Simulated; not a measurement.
# Phonon dispersion of Os

Os, cubic, space group Fm3̄m (No. 225), with a = 3.805 Å. The phonons were computed with LDA by density-functional perturbation theory on 4 × 4 × 4 wavevectors (a plane-wave cutoff of 898 eV and 16 × 16 × 16 k-points).

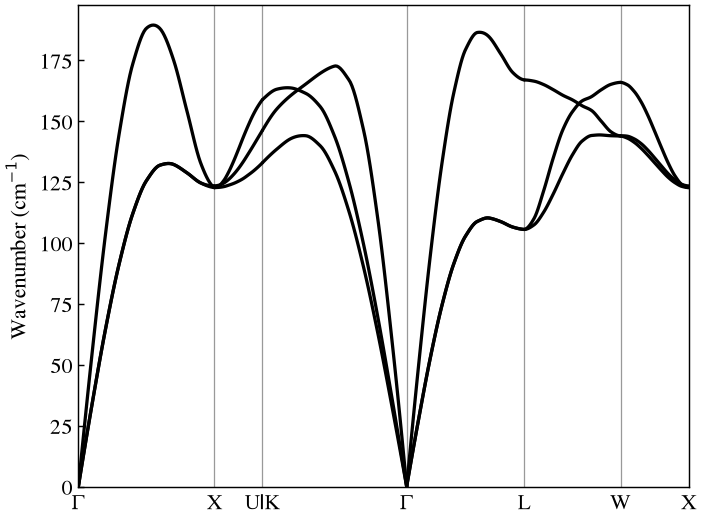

The slopes of the acoustic branches next to Γ give speeds of sound towards X of 3.8 km/s for the two transverse waves and 6.2 km/s for the longitudinal one. Along Γ–X, for example, the two lowest branches coincide: they are the transverse acoustic pair, which reaches 123 cm⁻¹ at X. The zero-point energy comes to 26.8 meV per atom.

| point | frequencies (cm⁻¹) |
| --- | --- |
| Γ | 0.0 (3×) |
| X | 123 (2×), 124 |
| U, K | 133, 146, 159 |
| L | 106 (2×), 167 |
| W | 144 (2×), 166 |

Os normally takes another structure (P6₃/mmc).

The underlying crystal structure is not the ambient form of Os, or its cell was measured under non-ambient conditions.

The run (DFPT phonons, LDA, Os, 1 atom, k-mesh 16×16×16, cutoff 898 eV, q-mesh 4×4×4) took 2.4 min on 4 threads of Arm Neoverse V1, shared host.
